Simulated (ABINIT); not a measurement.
# Zone-centre vibrations of NaCl

NaCl, cubic, space group Pm3̄m (No. 221); a = 3.369 Å. The modes were computed with LDA in ABINIT (a plane-wave cutoff of 1034 eV and 8 × 8 × 8 k-points), at the computed lattice constants. Each line is drawn with a width of 4 cm⁻¹, chosen for the plot; the lines are those of transverse modes, and the longitudinal ones of polar modes lie higher.

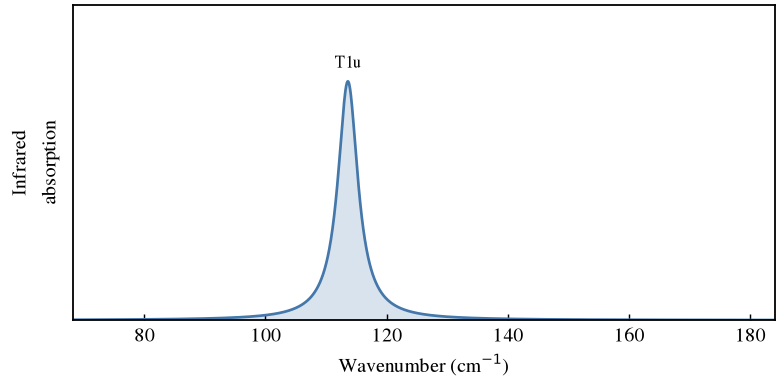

With two atoms in the primitive cell there are 3 optical modes. The two transverse ones lie at 113.6 cm⁻¹; the longitudinal one is lifted by its electric field. The vibrations raise the dielectric constant from 2.90 (electrons alone) to 12.69. By the Lyddane–Sachs–Teller relation the longitudinal partner of the single infrared mode then lies at 238 cm⁻¹.

This is not the usual form of NaCl, which has the space group Fm3̄m.

Wall times in the study that this comes from, which may hold more runs than are used here (ABINIT, LDA, NaCl, 2 atoms, k-mesh 8×8×8, cutoff 38 Ha), on shared hosts:

| run | hardware | wall time |
| --- | --- | --- |
| single point | 2 MPI ranks of Arm Neoverse N1 | 20 s |
| zone-centre linear response | 2 MPI ranks of Arm Neoverse N1 | 8.1 min |
| zone-centre analysis | 1 thread of Arm Neoverse N1 | 0.54 s |

Each time is that of one step. Some steps read the files of earlier runs, which need not all be listed here.
